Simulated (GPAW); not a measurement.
## A GW run on BN (P6_3/mmc) in GPAW, with inputs changed

What do changed inputs do to GW on BN (P6_3/mmc)?

Main program and level: GPAW 26.7.0; PBE and many-body steps on it, plane waves.

The database entry behind the starting cell differs from later determinations by our own check (about 0.3 % short, minor phase), so it need not match the best structure at ambient conditions.

## (1) Set-up

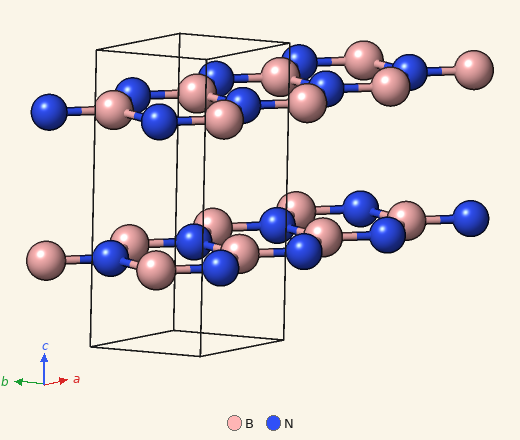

The starting structure, seen from a free direction (boron pink, nitrogen blue). 4×2×1 cells are drawn.

As a file:

```cif
data_structure
_symmetry_space_group_name_H-M 'P6_3/mmc'
_symmetry_Int_Tables_number 194
_cell_length_a 2.4982
_cell_length_b 2.4982
_cell_length_c 6.6357
_cell_angle_alpha 90.000
_cell_angle_beta 90.000
_cell_angle_gamma 120.000
_cell_volume 35.87
loop_
_atom_site_label
_atom_site_type_symbol
_atom_site_symmetry_multiplicity
_atom_site_Wyckoff_symbol
_atom_site_fract_x
_atom_site_fract_y
_atom_site_fract_z
_atom_site_occupancy
B1 B 2 c 0.33333 0.66667 0.25000 1
N1 N 2 d 0.33333 0.66667 0.75000 1
```

The cell and positions come from the Crystallography Open Database and are kept as given unless a step says otherwise.

## (2) Base

This step: GPAW 26.7.0; G0W0 on PBE, plane waves, PAW.

G0W0 replaces the xc potential by the self-energy, built once from these orbitals. Only a window of levels is corrected, while the sums run over the empty bands that the input names.

The input, run.py:

```python
import json
import numpy as np
from gpaw.mpi import world
from gpaw.response.g0w0 import G0W0

gw = G0W0('full.gpw',
    filename='gw',
    kpts=[0, 16, 21],
    bands=(6, 10),
    ecut=90,
    nbands=69,
    integrate_gamma='WS',
    ppa=True)
gw.calculate()
res = {mode: {k: v for k, v in r.items() if k != 'sigma_eskwn'}
       for mode, r in gw.all_results.items()}

if world.rank == 0:
    with open('result.json', 'w') as f:
        json.dump(res, f, default=lambda x: x.tolist())
```

Command:

```
mpirun -n 8 gpaw python run.py
```

Numbers of over 12 decimals in the logs are rounded to 6 here.

The log of the run:

```text
Using integrator: PointIntegrator
FrequencyGridDescriptor(from 0.000+0.000j to 0.000+27.211j eV, 2 points)
Nonperiodic BCs:  [False False False]
Using integrator: PointIntegrator
FrequencyGridDescriptor(from 0.000+0.000j to 0.000+27.211j eV, 2 points)
Nonperiodic BCs:  [False False False]
  ___  _ _ _
 |   || | | |
 | | || | | |
 |__ ||_____|
 |___|

BZ k-points: Symmetries present (total): 12

  [... matrices ...]
144 k-points: 6 x 6 x 4 Monkhorst-Pack grid + [1/12,1/12,1/8]
24 k-points in the irreducible part of the Brillouin zone
       k-points in crystal coordinates                weights
   0:     0.00000000    0.00000000    0.00000000          1/144
   1:     0.00000000    0.00000000    0.25000000          2/144
   2:     0.00000000    0.00000000    0.50000000          1/144
   3:     0.16666667    0.00000000   -0.25000000          6/144
   4:     0.16666667    0.00000000    0.00000000          6/144
   5:     0.16666667    0.00000000    0.25000000          6/144
   6:     0.16666667    0.00000000    0.50000000          6/144
   7:     0.33333333   -0.16666667    0.00000000          6/144
   8:     0.33333333   -0.16666667    0.25000000         12/144
   9:     0.33333333   -0.16666667    0.50000000          6/144
          ...
  23:     0.50000000    0.50000000    0.50000000          3/144

Distributing spins, k-points and bands (1 x 3 x 4) over 8 processes
Number of blocks: 1

Quasi particle states:
k-points (IBZ indices): [0, 16, 21]
Band range: (6, 10)
  [... matrices ...]
Computational parameters:
Plane wave cut-off: 90 eV
Number of bands: 69
Coulomb cutoff: None
Broadening: 0.1 eV

fxc modes: GW
Kernel: RPA
Using Godby-Needs plasmon-pole approximation:
  Fitting energy: i*E0, E0 = 1.000 Hartree
Summing all q:

Calculating screened Coulomb potential
No Coulomb truncation
FrequencyGridDescriptor(from 0.000+0.000j to 0.000+27.211j eV, 2 points)
Removing empty qpoint cache files...

Calculating chi0 body with:
    Ground state adapter containing:
    Number of spins: 1
    Number of kpoints: 144
    Number of irreducible kpoints: 24
    Number of completely occupied states: 8
    Number of partially occupied states: 8
    Occupied states memory: 1.0986328125 M / cpu

    Linear response parametrization:
    q_c: [1.3877787807814457e-17, 1.3877787807814457e-17, 0.0]
    Number of frequency points: 2
    Planewave cutoff: 90.0
    Number of bands: 69
    Number of planewaves: 65
    Broadening (eta): 1e-06
    comm.size: 8
    kncomm.size: 8
    blockcomm.size: 1

    Memory estimate of potentially large arrays:
        chi0_wGG: 0.128937 M / cpu
Integrating chi0 body.

Symmetries of q_c:
    Direct symmetries (Uq -> q): 12
    Indirect symmetries (TUq -> q): 0
In total 12 allowed symmetries.

  [... matrices ...]
24 groups of equivalent kpoints. 83.333333% reduction.

Integral kind: response function
Integrating chi0 head and wings.

Symmetries of q_c:
    Direct symmetries (Uq -> q): 12
    Indirect symmetries (TUq -> q): 0
In total 12 allowed symmetries.

  [... matrices ...]
24 groups of equivalent kpoints. 83.333333% reduction.

Integral kind: response function wings

Calculating chi0 body with:
    Ground state adapter containing:
    Number of spins: 1
    Number of kpoints: 144
    Number of irreducible kpoints: 24
    Number of completely occupied states: 8
    Number of partially occupied states: 8
[... the further q-points ...]

Results:
f:      Occupation numbers
eps:     KS-eigenvalues [eV]
vxc:     KS vxc [eV]
exx:     Exact exchange [eV]
sigma:   Self-energies [eV]
dsigma:  Self-energy derivatives
Z:       Renormalization factors
qp:      QP-energies [eV]

k-point 0 (0): (0.000, 0.000, 0.000)                GW
band       f     eps     vxc     exx   sigma  dsigma       Z      qp
                                                                   GW
   6   1.000   2.803 -19.229 -23.640   3.575  -0.226   0.815   2.121
   7   1.000   2.803 -19.229 -23.640   3.575  -0.226   0.815   2.121
   8   0.000   9.341  -9.160  -4.971  -3.789  -0.169   0.855   9.683
   9   0.000  14.441 -14.371  -7.785  -4.703  -0.220   0.820  15.984

k-point 1 (16): (0.333, 0.333, 0.500)                GW
band       f     eps     vxc     exx   sigma  dsigma       Z      qp
                                                                   GW
   6   1.000   4.082 -17.193 -20.569   2.661  -0.233   0.811   3.502
   7   1.000   4.082 -17.193 -20.569   2.661  -0.233   0.811   3.502
[...]
k-point 2 (21): (0.500, 0.500, 0.000)                GW
band       f     eps     vxc     exx   sigma  dsigma       Z      qp
                                                                   GW
[...]
7   1.000   3.645 -16.958 -20.567   2.806  -0.236   0.809   2.996
   8   0.000   8.363 -10.798  -5.817  -3.944  -0.189   0.841   9.236
   9   0.000   9.741 -13.171  -7.602  -4.045  -0.208   0.828  11.003
```

Run time: 21 s. Hardware: 8 MPI ranks of Intel Xeon 6975P-C (Granite Rapids), shared host; peak memory 2 GiB; 2.8 min of CPU time.

Numbers from this step:

| Item | Value |
| --- | --- |
| G0W0 gap on the points computed | 5.734 eV |
| least direct G0W0 gap on the computed points | 6.240 eV |
| Z at the valence top | 0.8110 |
| Z at the conduction bottom | 0.8413 |
| starting gap on the mesh | 4.281 eV |
| k of the valence top | 0.3333, 0.3333, 0.5 |
| k of the conduction bottom | 0.5, 0.5, 0 |

The gap on the mesh goes from 4.28 eV to 5.73 eV, a correction of +1.45 eV.

## (3) Fit frequency of the plasmon pole

Edit run.py of step 2 so:

```diff
@@ -9,6 +9,7 @@
     bands=(6, 10),
-    ecut=90,
-    nbands=69,
+    ecut=120,
+    nbands=107,
     integrate_gamma='WS',
-    ppa=True)
+    ppa=True,
+    E0=50.0)
 gw.calculate()
```

Command:

```
mpirun -n 8 gpaw python run.py
```

The log of the run:

```text
Using integrator: PointIntegrator
FrequencyGridDescriptor(from 0.000+0.000j to 0.000+50.000j eV, 2 points)
Nonperiodic BCs:  [False False False]
Using integrator: PointIntegrator
FrequencyGridDescriptor(from 0.000+0.000j to 0.000+50.000j eV, 2 points)
Nonperiodic BCs:  [False False False]
  ___  _ _ _
 |   || | | |
 | | || | | |
 |__ ||_____|
 |___|

BZ k-points: Symmetries present (total): 12

  [... matrices ...]
144 k-points: 6 x 6 x 4 Monkhorst-Pack grid + [1/12,1/12,1/8]
24 k-points in the irreducible part of the Brillouin zone
       k-points in crystal coordinates                weights
   0:     0.00000000    0.00000000    0.00000000          1/144
   1:     0.00000000    0.00000000    0.25000000          2/144
   2:     0.00000000    0.00000000    0.50000000          1/144
[...]
9:     0.33333333   -0.16666667    0.50000000          6/144
          ...
  23:     0.50000000    0.50000000    0.50000000          3/144

Distributing spins, k-points and bands (1 x 3 x 4) over 8 processes
Number of blocks: 1

Quasi particle states:
k-points (IBZ indices): [0, 16, 21]
Band range: (6, 10)
  [... matrices ...]
Computational parameters:
Plane wave cut-off: 120 eV
Number of bands: 107
Coulomb cutoff: None
Broadening: 0.1 eV

fxc modes: GW
Kernel: RPA
Using Godby-Needs plasmon-pole approximation:
  Fitting energy: i*E0, E0 = 1.837 Hartree
Summing all q:

Calculating screened Coulomb potential
No Coulomb truncation
FrequencyGridDescriptor(from 0.000+0.000j to 0.000+50.000j eV, 2 points)
Removing empty qpoint cache files...

Calculating chi0 body with:
    Ground state adapter containing:
    Number of spins: 1
    Number of kpoints: 144
    Number of irreducible kpoints: 24
    Number of completely occupied states: 8
[...]
comm.size: 8
    kncomm.size: 8
    blockcomm.size: 1

    Memory estimate of potentially large arrays:
        chi0_wGG: 0.349396 M / cpu
Integrating chi0 body.

Symmetries of q_c:
    Direct symmetries (Uq -> q): 12
    Indirect symmetries (TUq -> q): 0
In total 12 allowed symmetries.

  [... matrices ...]
24 groups of equivalent kpoints. 83.333333% reduction.

Integral kind: response function
Integrating chi0 head and wings.

Symmetries of q_c:
    Direct symmetries (Uq -> q): 12
    Indirect symmetries (TUq -> q): 0
In total 12 allowed symmetries.

  [... matrices ...]
24 groups of equivalent kpoints. 83.333333% reduction.

Integral kind: response function wings

Calculating chi0 body with:
    Ground state adapter containing:
    Number of spins: 1
    Number of kpoints: 144
    Number of irreducible kpoints: 24
    Number of completely occupied states: 8
    Number of partially occupied states: 8
[... the further q-points ...]

Results:
f:      Occupation numbers
eps:     KS-eigenvalues [eV]
vxc:     KS vxc [eV]
exx:     Exact exchange [eV]
sigma:   Self-energies [eV]
dsigma:  Self-energy derivatives
Z:       Renormalization factors
qp:      QP-energies [eV]

k-point 0 (0): (0.000, 0.000, 0.000)                GW
band       f     eps     vxc     exx   sigma  dsigma       Z      qp
                                                                   GW
   6   1.000   2.803 -19.229 -23.640   3.205  -0.215   0.823   1.810
   7   1.000   2.803 -19.229 -23.640   3.205  -0.215   0.823   1.810
   8   0.000   9.341  -9.160  -4.971  -3.912  -0.158   0.864   9.580
[...]
k-point 1 (16): (0.333, 0.333, 0.500)                GW
band       f     eps     vxc     exx   sigma  dsigma       Z      qp
                                                                   GW
[...]
k-point 2 (21): (0.500, 0.500, 0.000)                GW
band       f     eps     vxc     exx   sigma  dsigma       Z      qp
                                                                   GW
[...]
8   0.000   8.363 -10.798  -5.817  -4.166  -0.177   0.849   9.056
   9   0.000   9.741 -13.171  -7.602  -4.312  -0.195   0.837  10.793
```

Run time: 44 s. Hardware: 8 MPI ranks; peak memory 2.1 GiB; 5.8 min of CPU time.

Numbers from this step:

- G0W0 gap on the points computed: 5.807 eV
- least direct G0W0 gap on the computed points: 6.309 eV
- Z at the valence top: 0.8184
- Z at the conduction bottom: 0.8493
- starting gap on the mesh: 4.281 eV
- k of the valence top: 0.3333, 0.3333, 0.5
- k of the conduction bottom: 0.5, 0.5, 0

Against G0W0 in GPAW (6×6×4 mesh, 69 bands, screening to 90 eV, Godby-Needs plasmon pole), the gap moves by +0.073 eV.

## (4) Point off the mesh

Edit run.py of step 3 so:

```diff
@@ -7,3 +7,3 @@
     filename='gw',
-    kpts=[0, 16, 21],
+    kpts=[[0.137, 0.291, 0]],
     bands=(6, 10),
@@ -12,4 +12,3 @@
     integrate_gamma='WS',
-    ppa=True,
-    E0=50.0)
+    ppa=True)
 gw.calculate()
```

Command:

```
mpirun -n 8 gpaw python run.py
```

The log of the run:

```text

--- the script ended with ---
ValueError: Could not find k-point: [0.137, 0.291, 0]
```

Elapsed: 12 s, on 8 MPI ranks; peak memory 1.2 GiB.

The run stopped with an error after 12 s.

The program's words: ValueError: Could not find k-point: [0.137, 0.291, 0]

The fault put into this input: point off the mesh.

## (5) Side by side

Times are wall times on 8 MPI ranks of Intel Xeon 6975P-C (Granite Rapids), shared host, good to a factor of about two.

```
                              run   mesh  bands  screening cutoff (eV)  DFT gap (eV)  gap on the mesh (eV)  direct (eV)  time
                             base  6×6×4     69                     90         4.281                 5.734        6.240  21 s
fit frequency of the plasmon pole  6×6×4    107                    120         4.281                 5.807        6.309  44 s
```

## (6) Results

| Quantity | Value |
| --- | --- |
| base | 5.734 eV |
| fit frequency of the plasmon pole | 5.807 eV |
| known limits | not at the basis limit; coarse k mesh |

**Reading.** Fit frequency of the plasmon pole: +0.073 eV against base (keys changed: ecut_chi, nbands and E0; the shift is their joint effect). Bands and cutoff are finite, so the gap is not at the basis limit. The miss can reach some tenths of an eV and take either sign; the mesh is an error of its own. These stock PAW sets were not made for GW. In the G0W0 runs levels were corrected at 3 k points alone, so a gap called «on the mesh» is the least over those, and an edge elsewhere would be missed. The 6×6×4 mesh is coarse for this cell, which bears on the long-range parts of exchange and screening.

[Paths, hosts, dates, memory and timing lines, banners, echoed tables and standing remarks are left out of the program output.]

[Logs are printed without paths, hosts, clocks, repeated set-up lines and the standing remarks that a program may print on its own settings, such as how far it seeks lower states.]

[Runs of the session that timed out or met a known fault of the program may be left out.]

[Hosts, paths, dates, database ids (printed as entryN), source tags and the programs' standing remarks are cut or masked in the printed files.]
